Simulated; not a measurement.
# Sr3BiAs (Pm-3m): test of the smearing width

How much does the smearing width move the energy of Sr3BiAs (Pm-3m)? A script is to give a test of the smearing width; the system is Sr3BiAs (Pm-3m).

All numbers are computed with the Python package of the program. Level of theory: DFT LDA, plane waves, PAW.

### 1 The system

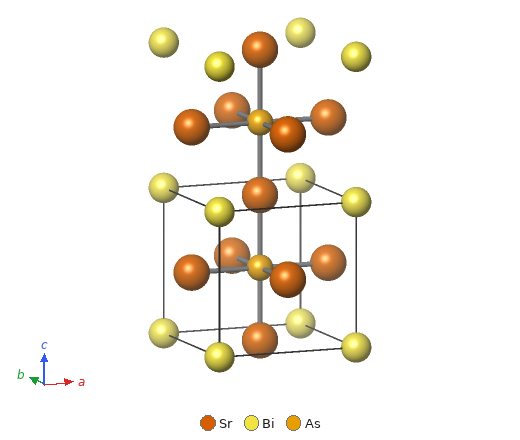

The structure that the script starts from, seen slightly off an axis (strontium orange, bismuth yellow, arsenic amber). 1×1×2 cells are drawn. Atoms on cell faces are repeated.

No structure file is read: the coordinates are typed or built in the script.

### 2 The script

Input file smear_sr3bias.py:

```python
"""Smearing width test for Sr3BiAs."""

import csv
import logging
import sys
import warnings

import dft as az

logging.basicConfig(stream=sys.stdout, format="%(name)s: %(message)s")
logger = logging.getLogger("sr3bias")
logger.setLevel(logging.INFO)

warnings.simplefilter("ignore", az.DeckWarning)

sr3bias = (
    az.Lattice.of([5.88, 0.0, 0.0], [0.0, 5.88, 0.0], [0.0, 0.0, 5.88])
    .atom("Sr", [0.0, 0.5, 0.5])
    .atom("Sr", [0.5, 0.0, 0.5])
    .atom("Sr", [0.5, 0.5, 0.0])
    .atom("Bi", [0.0, 0.0, 0.0])
    .atom("As", [0.5, 0.5, 0.5])
)

job = (
    sr3bias.calculation()
    .kpoints(mesh=(5, 5, 5))  # sampling of the Brillouin zone
    .functional("LDA")
    .forces()  # eV per angstrom
    .stress()  # GPa
)

rows = []
for value in [0.5, 0.3, 0.2, 0.1]:
    r = job.occupations("methfessel_paxton", width=value).run(threads=1, pin="off").report
    rows.append((value, r["free_energy_ev"] / len(r["lattice"]["sites"]), r["n_iterations"], sum(r["stress_gpa"][i][i] for i in range(3)) / 3, max(abs(f) for row in r["forces_ev_ang"] for f in row), r["n_kpoints"]))

with open("smear.csv", "w", newline="") as handle:
    writer = csv.writer(handle)
    writer.writerow(["width (eV)", "F/atom (eV)", "iterations", "P (GPa)", "max component (eV/A)", "k-points"])
    writer.writerows([round(v, 5) if isinstance(v, float) else v for v in row] for row in rows)

# differences from the last row
for row in rows[:-1]:
    shift = 1000 * (row[1] - rows[-1][1])
    logger.info(f"{row[0]}: {shift:+.2f} meV/atom" + ("  (within 5 meV)" if abs(shift) < 5 else ""))
```

### 3 The calls as engine input

The package turns the script's settings into the engine's input (first run):

```yaml
crystal:
  lattice:
    - [5.88, 0.0, 0.0]
    - [0.0, 5.88, 0.0]
    - [0.0, 0.0, 5.88]
  atoms:
    - { symbol: Sr, position: [0.0, 0.5, 0.5] }
    - { symbol: Sr, position: [0.5, 0.0, 0.5] }
    - { symbol: Sr, position: [0.5, 0.5, 0.0] }
    - { symbol: Bi, position: [0.0, 0.0, 0.0] }
    - { symbol: As, position: [0.5, 0.5, 0.5] }
kpoints:
  mp_grid:
    grid: [5, 5, 5]
hamiltonian:
  xc: lda
scf:
  occupations:
    method: methfessel_paxton
    width: 0.5
output:
  forces: true
  stress: true
```

### 4 Launch

Run with:

```
$ python smear_sr3bias.py
```

Log:

```text
sr3bias: 0.5: +5.12 meV/atom
sr3bias: 0.3: +0.15 meV/atom  (within 5 meV)
sr3bias: 0.2: -0.10 meV/atom  (within 5 meV)
```

Run time: 17 s. Hardware: 1 thread of Arm Neoverse V1, shared host; peak memory 0.48 GiB.

File smear.csv afterwards:

```csv
width (eV),F/atom (eV),iterations,P (GPa),max component (eV/A),k-points
0.5,-5439.37321,7,-2.46758,0.0,10
0.3,-5439.37818,7,-2.39988,0.0,10
0.2,-5439.37843,7,-2.38592,0.0,10
0.1,-5439.37833,7,-2.38467,0.0,10
```

### 5 Inputs of later runs

The engine's inputs for the other runs:

Run 2, against run 1:

```diff
@@ -20 +20 @@
-    width: 0.5
+    width: 0.3
```

Run 3, against run 1:

```diff
@@ -20 +20 @@
-    width: 0.5
+    width: 0.2
```

Run 4, against run 1:

```diff
@@ -20 +20 @@
-    width: 0.5
+    width: 0.1
```

Lines on the test bed's own set-up are left out of the output.

### 6 The engine's runs

From the records of these 4 runs:

```
run  width (eV)  energy from run 4 (meV/atom)  the same at zero width (meV/atom)  pressure (GPa)  SCF cycles  CPU time (s)
  1         0.5                          5.12                               0.00           -2.47           7           4.2
  2         0.3                          0.15                              -0.41           -2.40           7             4
  3         0.2                         -0.10                              -0.12           -2.39           7           3.9
  4         0.1                          0.00                               0.00           -2.38           7           3.9
```

Energies are free energies F = E - TS of the smeared occupations. 

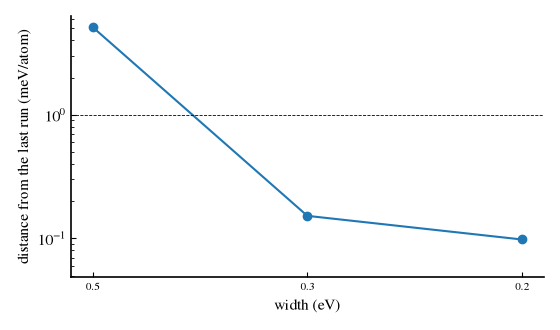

How far each run lies from the last one; the dashed line marks 1 meV/atom.

### 7 Outcome

| quantity | value |
| --- | --- |
| runs compared | 4 |
| last run but one, from the last | -0.10 meV/atom |
| within 5 meV/atom of the last run from | 0.3 |

What this shows: Going from 0.1 to 0.5 eV changes F by +5.1 meV an atom. This scheme is built to cancel the term in the square of the width, so the shifts stay small and are partly the mesh's error. The pressure moves from -2.38 to -2.47 GPa. What to keep in mind:
- Cold and Methfessel-Paxton smearing aren't meant for a gap as narrow as their width.
- Forces vanish by symmetry here and test nothing.
- The narrowest width needs the finest mesh, so the last row is no converged reference.
- Pressure is positive in compression.
- Spin-orbit coupling, which matters for elements this heavy, is left out.
- The structure comes from a database of computed cells and needn't be a stable or known phase.
